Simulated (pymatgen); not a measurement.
# Powder pattern of FeSb₂

FeSb₂ (space group Pnnm, No. 58), with a = 5.823 Å, b = 6.523 Å and c = 3.194 Å. What is shown is a simulation from the crystal structure: X-rays of 0.7749 Å, from 2° to 35°, kinematic theory, a B factor of 0.2 Å². Lines under 1 % of the strongest are left out.

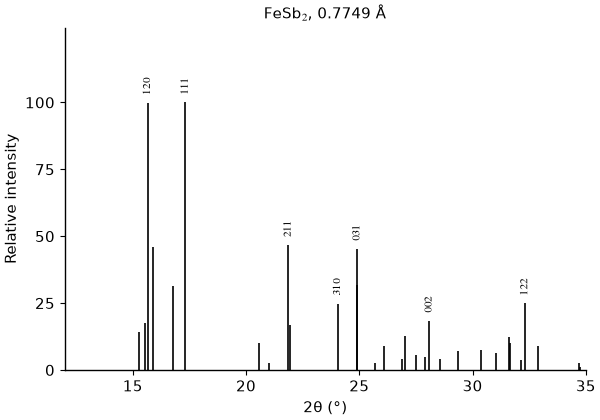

The highest line, (111), stands at 2θ = 17.32° (d = 2.573 Å). The next strongest, (120) at 15.65°, reaches 100 % of it. The first line, (200) at 15.29°, comes from the widest-spaced planes that reflect noticeably, 2.912 Å apart. (031) and (221) lie only 0.019° apart near 24.9°, so a laboratory diffractometer would show them as one peak.

Measured cost: 1.3 s on 1 thread of Arm Neoverse V2, shared host (pymatgen, X-ray powder pattern, FeSb2).
